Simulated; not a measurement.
Geometry relaxation, with input and output: Ta₁₂H (part 1 of 2)

Ta₁₂H (slab, 13 atoms in the cell), computed with DFT PBE, scalar-relativistic, plane waves, PAW, PAW set soft_1, no spin polarisation.

The structure derives from an entry of the Crystallography Open Database. The input holds or restrains some coordinates.

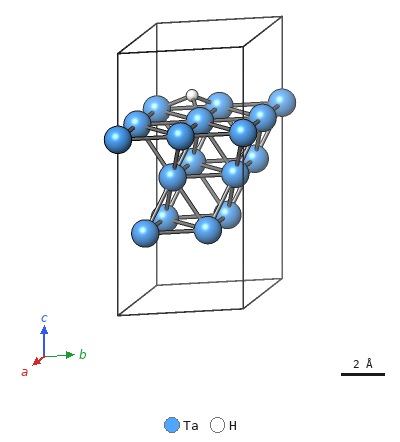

Fig. 1: The structure as given in the input (ball-and-stick view of the cell of the calculation, with the vacuum cut short, seen slightly off an axis).

Summary

| quantity | value |
| --- | --- |
| outcome | converged under the restraints of the input |
| electrons treated | 157 |
| free energy | −119203.8576 eV |
| work function, top face | 4.61 eV |
| work function, bottom face | 4.63 eV |
| Fermi energy | 3.703 eV |
| gap on the k-point mesh | none (metallic) |
| final volume | 627.31 Å³ |
| work function (upper face) | 4.61 eV |
| largest force (length of the vector) at the end, held atoms and coordinates included | 0.392 eV/Å |
| hardware | 4 threads of AMD EPYC 7571, 32 GiB of memory available, shared host |
| wall time | 82 s (CPU time 5.3 min) |
| peak memory | 1.6 GiB |

Spin–orbit coupling is left out, which matters for Ta.

The input
```yaml
crystal:
  lattice:
    - [5.9723607039, 0.0, 0.0]
    - [-2.986180352, 5.1722160902, 0.0]
    - [0.0, 0.0, 20.3075820824]
  atoms:
    - { symbol: Ta, position: [0.3333333333, 0.1666666667, 0.1969707661] }
    - { symbol: Ta, position: [0.3333333333, 0.6666666667, 0.1969707661] }
    - { symbol: Ta, position: [0.8333333333, 0.1666666667, 0.1969707661] }
    - { symbol: Ta, position: [0.8333333333, 0.6666666667, 0.1969707661] }
    - { symbol: Ta, position: [0.1666666667, 0.3333333333, 0.3153261439] }
    - { symbol: Ta, position: [0.1666666667, 0.8333333333, 0.3153261439] }
    - { symbol: Ta, position: [0.6666666667, 0.3333333333, 0.3153261439] }
    - { symbol: Ta, position: [0.6666666667, 0.8333333333, 0.3153261439] }
    - { symbol: Ta, position: [0.0, 0.0, 0.4337090475] }
    - { symbol: Ta, position: [0.0, 0.5, 0.4337090475] }
    - { symbol: Ta, position: [0.5, 0.0, 0.4337090475] }
    - { symbol: Ta, position: [0.5, 0.5, 0.4337090475] }
    - { symbol: H, position: [0.1666666667, 0.3333333333, 0.4734870873] }
basis:
  ecutwfc: 420
kpoints:
  mp_grid: { grid: [6, 6, 1] }
hamiltonian:
  xc: pbe
  pseudopotentials: { kind: paw, paw: { folder: soft_1 } }
scf:
  occupations: { method: gaussian, width: 0.1 }
output:
  forces: true
  eigenvalues: true
relax:
  adjacent_minimum: "off"
  f_tol: 0.025
  max_steps: 16
  constraints:
    - { sites: [0, 1, 2, 3, 4, 5, 6, 7, 8, 9, 10, 11] }
    - { sites: [12], fix: xy }
efield:
  axis: 3
  dipole_correction: true
  ramp_width: 0.04
```

Launched with:
```bash
dft run input.yaml --threads 4 --pin off --max-ram 12288MiB --backend cpu --events-out ev --progress --plain --runs-dir out
```

The program's output
```
Engine: dft, x86_64-unknown-linux-gnu
Pseudopotentials: kind: paw
Pseudopotential: Ta, paw, valence charge 13, recommended cutoff 420 eV (normal), [file]
Pseudopotential: H, paw, valence charge 1, recommended cutoff 420 eV (normal), [file]
Functional definition: PBE
  parameter kappa = 0.804
  parameter beta = 0.06672455060314922
  exchange = pbe_x(kappa = kappa, mu = beta*pi^2/3)
  correlation = pbe_c(beta = beta)
Crystal: 13 atoms, lattice volume = 627.308 Å³
Basis set: ecut = 420 eV, 12187 PW (Γ), exchange–correlation on 80×80×288 points (8 copies of the dense FFT grid, shifted against one another)
Bands: 95, of which v1, the nominal top of the filled ones, is band 79 counted from 1 (78 counted from 0)
Symmetry: 6 space group operations
Space group: P3m1 (ITA 156), of the structure as read, at distance tolerance 8.6e-5 Å
k-points: 7 of 36 (time reversal used)
Non-local potential: Ta, projectors of the file, l = 0: 3, l = 1: 2, l = 2: 2, l = 3: 1
Non-local potential: H, projectors of the file, l = 0: 2, l = 1: 1
PAW form: soft (Blöchl's): semilocal exchange-correlation on the pseudo side does not see the compensation charge
PAW one-centre angular grid: Ta, 590 points (default); XC on 64 Gauss nodes
PAW one-centre angular grid: H, 110 points (default); XC on 64 Gauss nodes
Initial density: superposition of atomic densities (neutral atoms: chi_scale 0, normalization atom)
Initial wavefunctions: pseudopotential atomic-orbital guess
Functional: x = pbe(κ = 0.804, μ = 0.2195149727645171), c = pbe(β = 0.06672455060314922)
SCF iter   1: F=—  HF=-119210.618404 eV  |F-HF|=—  |Δ(HF+E_count)|=         —  Δρ=3.88e-2  dr2=7.18e1  ethr=3.10e-3  p=0.000 e·Å  D=3.05e-6 V/Å  ΔV_dip=-0.00 eV  dr2_dipole=2.29e0  V_vac-E_F(+/−)=6.96/6.96 eV  ⟨swp⟩=8.9  Hψ=3183  notcnv=0
efield: sawtooth ramp at fractional position 0.8152 (placed from the atoms, in the widest stretch of the axis that holds none; the zero of the levels goes with the place), width 0.0400; the density the first Hamiltonian is built on has a dipole p = 0.000 e·Å; the dipole correction subtracts the counter field D = 3.05e-6 V/Å, which shifts the + side's vacuum level by -0.00 eV against the − side's; the planar-averaged density in the ramp window peaks in size at 5.1e-6 e/Å³
preconditioner: auto → LDOS  [metal: Δε(μ)=0.039 eV  Ē_g=3.767 eV  σ=0.100 eV  W_gap=0.21  n_scr=98 (ndim 8)  ℏωp=11.6 eV  f_vac=0.537  D(μ)=13.75/eV (n_scr^D=78)  β→1.0]
SCF iter   2: F=—  HF=-119206.373561 eV  |F-HF|=—  |Δ(HF+E_count)|=    4.24e0  Δρ=2.67e-2  dr2=4.34e1  ethr=3.10e-3  p=-0.131 e·Å  D=-3.78e-2 V/Å  ΔV_dip=0.77 eV  dr2_dipole=4.47e0  V_vac-E_F(+/−)=3.80/3.03 eV  ⟨swp⟩=4.4  Hψ=1609  notcnv=0  defer=38
SCF iter   3: F=—  HF=-119203.740098 eV  |F-HF|=—  |Δ(HF+E_count)|=    2.63e0  Δρ=5.93e-3  dr2=3.93e-1  ethr=3.10e-3  p=0.002 e·Å  D=4.75e-4 V/Å  ΔV_dip=-0.01 eV  dr2_dipole=5.92e-5  V_vac-E_F(+/−)=5.01/5.02 eV  ⟨swp⟩=3.6  Hψ=1359  notcnv=0  defer=32
SCF iter   4: F=—  HF=-119203.722792 eV  |F-HF|=—  |Δ(HF+E_count)|=   1.73e-2  Δρ=2.12e-3  dr2=1.12e-1  ethr=2.51e-4  p=0.001 e·Å  D=4.16e-4 V/Å  ΔV_dip=-0.01 eV  dr2_dipole=3.77e-2  V_vac-E_F(+/−)=4.72/4.73 eV  ⟨swp⟩=3.1  Hψ=1378  notcnv=0  defer=32
SCF iter   5: F=—  HF=-119203.717394 eV  |F-HF|=—  |Δ(HF+E_count)|=   5.40e-3  Δρ=6.73e-4  dr2=7.03e-3  ethr=7.12e-5  p=0.013 e·Å  D=3.61e-3 V/Å  ΔV_dip=-0.07 eV  dr2_dipole=2.81e-3  V_vac-E_F(+/−)=4.63/4.71 eV  ⟨swp⟩=2.3  Hψ=901  notcnv=0  defer=32
SCF iter   6: F=—  HF=-119203.718544 eV  |F-HF|=—  |Δ(HF+E_count)|=   1.15e-3  Δρ=2.92e-4  dr2=1.33e-3  ethr=4.47e-6  p=0.011 e·Å  D=3.05e-3 V/Å  ΔV_dip=-0.06 eV  dr2_dipole=7.47e-5  V_vac-E_F(+/−)=4.62/4.68 eV  ⟨swp⟩=2.4  Hψ=1081  notcnv=0  defer=32
SCF iter   7: F=—  HF=-119203.718673 eV  |F-HF|=—  |Δ(HF+E_count)|=   1.29e-4  Δρ=1.06e-4  dr2=1.82e-4  ethr=8.49e-7  p=0.011 e·Å  D=3.08e-3 V/Å  ΔV_dip=-0.06 eV  dr2_dipole=3.55e-7  V_vac-E_F(+/−)=4.60/4.67 eV  ⟨swp⟩=2.4  Hψ=1076  notcnv=0  defer=32
SCF iter   8: F=—  HF=-119203.718683 eV  |F-HF|=—  |Δ(HF+E_count)|=   9.70e-6  Δρ=3.63e-5  dr2=1.78e-5  ethr=1.16e-7  p=0.010 e·Å  D=2.96e-3 V/Å  ΔV_dip=-0.06 eV  dr2_dipole=2.30e-6  V_vac-E_F(+/−)=4.60/4.66 eV  ⟨swp⟩=2.3  Hψ=900  notcnv=0  defer=32
SCF iter   9: F=-119203.718689 eV  HF=-119203.718688 eV  |F-HF|=1.41e-7  |Δ(HF+E_count)|=   5.96e-6  Δρ=9.80e-6  dr2=1.05e-6  ethr=9.95e-9  p=0.010 e·Å  D=2.93e-3 V/Å  ΔV_dip=-0.06 eV  dr2_dipole=8.44e-8  V_vac-E_F(+/−)=4.59/4.65 eV  ⟨swp⟩=37.0  Hψ=3341  notcnv=0
SCF 1 converged in 9 iterations: F = -119203.718689 eV  dr2 = 1.05e-6
  greatest PAW one-centre occupation: 0.999 electrons in one spin orbital (limit 2), on the Ta atom at site 4 (counted from 0), in its partial waves of l = 0
relax step   1: F+E_penalty+E_count = -119203.71868863 eV  Δ(F+E_penalty+E_count) = +0.000e0 eV  max|allowed force component| = 1.023e0 eV/Å  Δτ_max = 0.0000 Å  (9 SCF iters, dr2 threshold 1.56e-5 eV, accepted)
Initial density: handed on by an earlier stage of this run
Initial wavefunctions: those handed on with the density
iter 1 solved again at ethr=1.09e-4 eV; its pass at ethr=3.10e-3 eV (dr2=1.72e-1 eV) is discarded
SCF iter   1: F=—  HF=-119203.860649 eV  |F-HF|=—  |Δ(HF+E_count)|=         —  Δρ=3.78e-3  dr2=1.50e-1  ethr=1.09e-4  p=0.010 e·Å  D=2.93e-3 V/Å  ΔV_dip=-0.06 eV  dr2_dipole=2.48e-2  V_vac-E_F(+/−)=4.59/4.65 eV  ⟨swp⟩=2.0  Hψ=1972  notcnv=0  defer=28
efield: sawtooth ramp at fractional position 0.8152 (handed on by an earlier solve), width 0.0400; the density the first Hamiltonian is built on has a dipole p = 0.010 e·Å; the dipole correction subtracts the counter field D = 2.93e-3 V/Å, which shifts the + side's vacuum level by -0.06 eV against the − side's; the planar-averaged density in the ramp window peaks in size at 5.7e-6 e/Å³
preconditioner: auto → LDOS  [metal: Δε(μ)=0.017 eV  Ē_g=3.344 eV  σ=0.100 eV  W_gap=0.10  n_scr=98 (ndim 8)  ℏωp=11.6 eV  f_vac=0.544  D(μ)=18.52/eV (n_scr^D=134)  β→1.0]
SCF iter   2: F=—  HF=-119203.847290 eV  |F-HF|=—  |Δ(HF+E_count)|=   1.34e-2  Δρ=8.81e-4  dr2=1.00e-2  ethr=9.53e-5  p=0.005 e·Å  D=1.58e-3 V/Å  ΔV_dip=-0.03 eV  dr2_dipole=2.07e-4  V_vac-E_F(+/−)=4.61/4.64 eV  ⟨swp⟩=2.0  Hψ=837  notcnv=0  defer=28
SCF iter   3: F=—  HF=-119203.847871 eV  |F-HF|=—  |Δ(HF+E_count)|=   5.81e-4  Δρ=3.32e-4  dr2=1.74e-3  ethr=6.37e-6  p=0.008 e·Å  D=2.36e-3 V/Å  ΔV_dip=-0.05 eV  dr2_dipole=6.13e-5  V_vac-E_F(+/−)=4.59/4.64 eV  ⟨swp⟩=3.0  Hψ=1217  notcnv=0  defer=28
SCF iter   4: F=—  HF=-119203.847553 eV  |F-HF|=—  |Δ(HF+E_count)|=   3.17e-4  Δρ=6.97e-5  dr2=3.85e-5  ethr=1.11e-6  p=0.007 e·Å  D=2.07e-3 V/Å  ΔV_dip=-0.04 eV  dr2_dipole=1.71e-6  V_vac-E_F(+/−)=4.60/4.64 eV  ⟨swp⟩=2.7  Hψ=1092  notcnv=0  defer=28
SCF iter   5: F=-119203.847580 eV  HF=-119203.847578 eV  |F-HF|=1.27e-6  |Δ(HF+E_count)|=   2.49e-5  Δρ=2.07e-5  dr2=3.80e-6  ethr=2.45e-8  p=0.007 e·Å  D=2.01e-3 V/Å  ΔV_dip=-0.04 eV  dr2_dipole=1.14e-7  V_vac-E_F(+/−)=4.60/4.64 eV  ⟨swp⟩=15.0  Hψ=2954  notcnv=0
SCF 2 converged in 5 iterations: F = -119203.847580 eV  dr2 = 3.80e-6
relax step   2: F+E_penalty+E_count = -119203.84757952 eV  Δ(F+E_penalty+E_count) = -1.289e-1 eV  max|allowed force component| = 2.831e-1 eV/Å  Δτ_max = 0.1950 Å  (5 SCF iters, dr2 threshold 6.54e-5 eV, accepted)
SCF iter   1: F=—  HF=-119203.859161 eV  |F-HF|=—  |Δ(HF+E_count)|=         —  Δρ=1.52e-3  dr2=2.72e-2  ethr=1.78e-4  p=0.007 e·Å  D=2.01e-3 V/Å  ΔV_dip=-0.04 eV  dr2_dipole=4.74e-3  V_vac-E_F(+/−)=4.60/4.64 eV  ⟨swp⟩=2.3  Hψ=1113  notcnv=0  defer=19
efield: sawtooth ramp at fractional position 0.8152 (handed on by an earlier solve), width 0.0400; the density the first Hamiltonian is built on has a dipole p = 0.007 e·Å; the dipole correction subtracts the counter field D = 2.01e-3 V/Å, which shifts the + side's vacuum level by -0.04 eV against the − side's; the planar-averaged density in the ramp window peaks in size at 5.7e-6 e/Å³
preconditioner: auto → LDOS  [metal: Δε(μ)=0.013 eV  Ē_g=3.338 eV  σ=0.100 eV  W_gap=0.07  n_scr=98 (ndim 8)  ℏωp=11.6 eV  f_vac=0.544  D(μ)=18.58/eV (n_scr^D=134)  β→1.0]
SCF iter   2: F=—  HF=-119203.856744 eV  |F-HF|=—  |Δ(HF+E_count)|=   2.42e-3  Δρ=3.65e-4  dr2=1.95e-3  ethr=1.73e-5  p=0.004 e·Å  D=1.25e-3 V/Å  ΔV_dip=-0.03 eV  dr2_dipole=1.16e-4  V_vac-E_F(+/−)=4.61/4.63 eV  ⟨swp⟩=2.4  Hψ=978  notcnv=0  defer=19
SCF iter   3: F=—  HF=-119203.857330 eV  |F-HF|=—  |Δ(HF+E_count)|=   5.86e-4  Δρ=1.34e-4  dr2=2.78e-4  ethr=1.24e-6  p=0.005 e·Å  D=1.52e-3 V/Å  ΔV_dip=-0.03 eV  dr2_dipole=9.58e-6  V_vac-E_F(+/−)=4.60/4.64 eV  ⟨swp⟩=3.0  Hψ=1235  notcnv=0  defer=19
SCF iter   4: F=—  HF=-119203.857289 eV  |F-HF|=—  |Δ(HF+E_count)|=   4.08e-5  Δρ=3.17e-5  dr2=7.75e-6  ethr=1.77e-7  p=0.005 e·Å  D=1.40e-3 V/Å  ΔV_dip=-0.03 eV  dr2_dipole=3.90e-7  V_vac-E_F(+/−)=4.61/4.63 eV  ⟨swp⟩=2.4  Hψ=1069  notcnv=0  defer=19
SCF iter   5: F=-119203.857296 eV  HF=-119203.857296 eV  |F-HF|=4.03e-7  |Δ(HF+E_count)|=   6.43e-6  Δρ=9.49e-6  dr2=8.71e-7  ethr=3.19e-9  p=0.005 e·Å  D=1.37e-3 V/Å  ΔV_dip=-0.03 eV  dr2_dipole=1.66e-8  V_vac-E_F(+/−)=4.61/4.63 eV  ⟨swp⟩=14.6  Hψ=3026  notcnv=0
SCF 3 converged in 5 iterations: F = -119203.857296 eV  dr2 = 8.71e-7
relax step   3: F+E_penalty+E_count = -119203.85729592 eV  Δ(F+E_penalty+E_count) = -9.716e-3 eV  max|allowed force component| = 5.150e-2 eV/Å  Δτ_max = 0.0843 Å  (5 SCF iters, dr2 threshold 5.01e-6 eV, accepted)
SCF iter   1: F=—  HF=-119203.857154 eV  |F-HF|=—  |Δ(HF+E_count)|=         —  Δρ=2.34e-4  dr2=5.87e-4  ethr=4.31e-6  p=0.005 e·Å  D=1.37e-3 V/Å  ΔV_dip=-0.03 eV  dr2_dipole=9.81e-5  V_vac-E_F(+/−)=4.61/4.63 eV  ⟨swp⟩=2.3  Hψ=1054  notcnv=0
efield: sawtooth ramp at fractional position 0.8152 (handed on by an earlier solve), width 0.0400; the density the first Hamiltonian is built on has a dipole p = 0.005 e·Å; the dipole correction subtracts the counter field D = 1.37e-3 V/Å, which shifts the + side's vacuum level by -0.03 eV against the − side's; the planar-averaged density in the ramp window peaks in size at 5.6e-6 e/Å³
preconditioner: auto → LDOS  [metal: Δε(μ)=0.009 eV  Ē_g=3.340 eV  σ=0.100 eV  W_gap=0.05  n_scr=98 (ndim 8)  ℏωp=11.6 eV  f_vac=0.545  D(μ)=18.65/eV (n_scr^D=134)  β→1.0]
SCF iter   2: F=—  HF=-119203.857085 eV  |F-HF|=—  |Δ(HF+E_count)|=   6.88e-5  Δρ=5.37e-5  dr2=3.93e-5  ethr=3.74e-7  p=0.005 e·Å  D=1.48e-3 V/Å  ΔV_dip=-0.03 eV  dr2_dipole=1.71e-6  V_vac-E_F(+/−)=4.61/4.64 eV  ⟨swp⟩=2.4  Hψ=982  notcnv=0
SCF iter   3: F=—  HF=-119203.857635 eV  |F-HF|=—  |Δ(HF+E_count)|=   5.49e-4  Δρ=2.08e-5  dr2=6.39e-6  ethr=2.50e-8  p=0.005 e·Å  D=1.44e-3 V/Å  ΔV_dip=-0.03 eV  dr2_dipole=6.69e-8  V_vac-E_F(+/−)=4.61/4.64 eV  ⟨swp⟩=3.0  Hψ=1254  notcnv=0
SCF iter   4: F=—  HF=-119203.857635 eV  |F-HF|=—  |Δ(HF+E_count)|=   1.10e-7  Δρ=4.30e-6  dr2=1.75e-7  ethr=4.07e-9  p=0.005 e·Å  D=1.45e-3 V/Å  ΔV_dip=-0.03 eV  dr2_dipole=1.58e-8  V_vac-E_F(+/−)=4.61/4.64 eV  ⟨swp⟩=2.7  Hψ=1071  notcnv=0
SCF iter   5: F=-119203.857635 eV  HF=-119203.857635 eV  |F-HF|=1.89e-8  |Δ(HF+E_count)|=   2.28e-7  Δρ=1.28e-6  dr2=1.46e-8  ethr=6.37e-11  p=0.005 e·Å  D=1.45e-3 V/Å  ΔV_dip=-0.03 eV  dr2_dipole=6.99e-10  V_vac-E_F(+/−)=4.61/4.64 eV  ⟨swp⟩=11.0  Hψ=2813  notcnv=0
SCF 4 converged in 5 iterations: F = -119203.857635 eV  dr2 = 1.46e-8
relax step   4: F+E_penalty+E_count = -119203.85763486 eV  Δ(F+E_penalty+E_count) = -3.389e-4 eV  max|allowed force component| = 7.637e-4 eV/Å  Δτ_max = 0.0133 Å  (5 SCF iters, accepted)
```

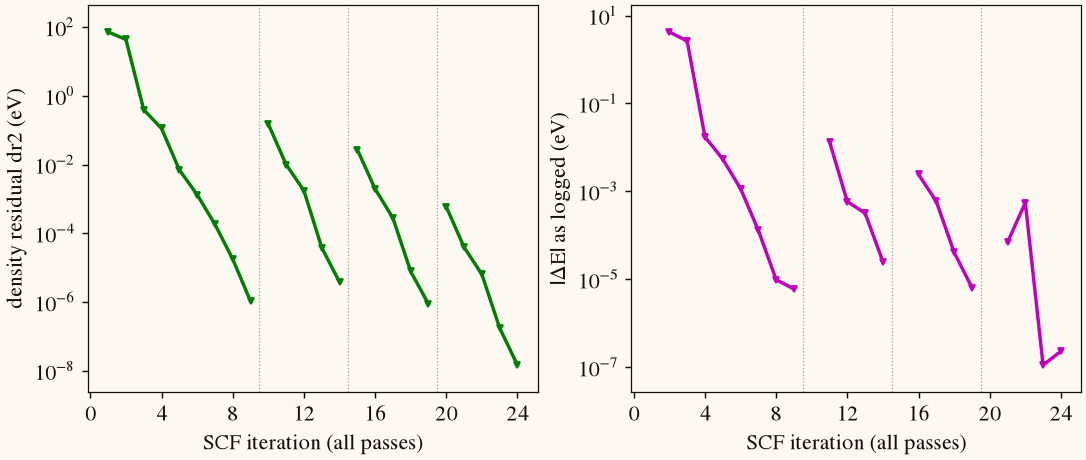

Fig. 2: Convergence of the self-consistent field: density residual dr2 and size of the energy change against the SCF iteration. The dotted lines part the SCF passes of the relaxation: geometry steps, rejected trials and re-solves on a re-selected basis. The passes take 9, 5, 5 and 5 iterations.

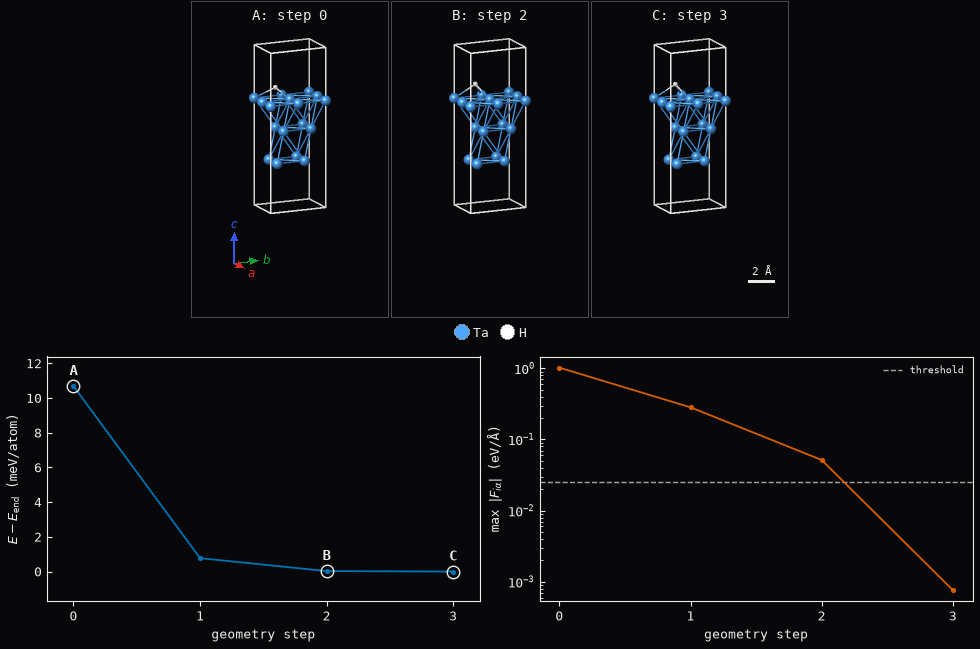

Fig. 3: Frames of the restrained relaxation (ball-and-stick view of the cell of the calculation, with the vacuum cut short, seen slightly off an axis) above the curves, on which the letters mark them (the first geometry is step 0 here and step 1 in the log).
